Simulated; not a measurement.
# Quasi-harmonic free energies of AlAs

AlAs (space group F4̄3m, No. 216). Phonons at six volumes (LDA, Quantum ESPRESSO) give the vibrational free energy that is added to the static energy. Triangles mark the minima; the curves are shifted so that they don't overlap.

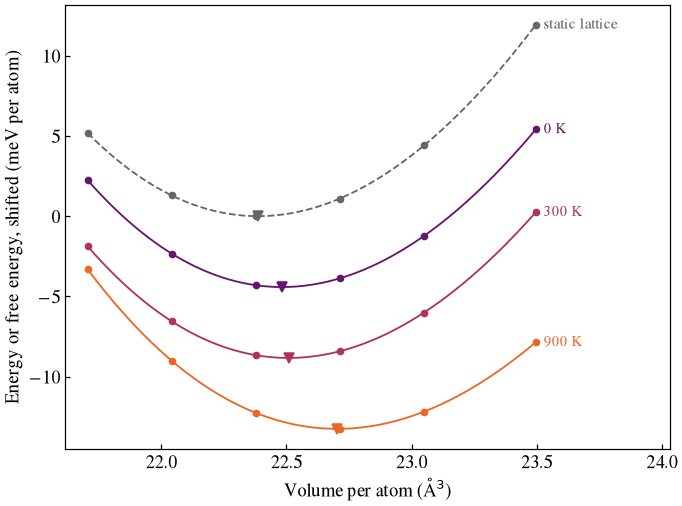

Zero-point vibrations alone move the best volume from 22.39 to 22.48 Å³ per atom, by 0.42 %. At 900 K the minimum lies at 22.70 Å³, 1.0 % above that at 0 K. Where phonons soften on expansion, a larger volume gains entropy, and with temperature that outweighs the elastic cost.

Unless a measurement is named, the values are calculated.

Measured cost of this study's runs, whether or not they are used above (LDA, AlAs, cutoff 40 Ry), on shared hosts:

| program | run | atoms | k-mesh | supercell | hardware | runs | wall time |
| --- | --- | --- | --- | --- | --- | --- | --- |
| Quantum ESPRESSO's pw.x | SCF | 2 | 6×6×6 | – | 4 MPI ranks of Arm Neoverse V2 | 1 | 1.6 s |
| Quantum ESPRESSO's pw.x | cell relaxation | 2 | 8×8×8 | – | 4 MPI ranks of Arm Neoverse V2 | 1 | 7.9 s |
| Quantum ESPRESSO's pw.x | SCF | 2 | 8×8×8 | – | 4 MPI ranks of Arm Neoverse V2 | 6 | 2.3 to 2.7 s each |
| Quantum ESPRESSO's ph.x | phonons by linear response | 2 | 8×8×8 | – | 4 MPI ranks of Arm Neoverse V2 | 6 | 21 to 24 s each |
| Quantum ESPRESSO's pw.x | SCF | 54 in the unit cell | 2×2×2 | 3×3×3 | 2 MPI ranks of Arm Neoverse V2 | 7 | 20 to 24 min each |

Each time is that of one step. Some steps read the files of earlier runs, which need not all be listed here.

[This study's Quantum ESPRESSO runs used version 7.5.]
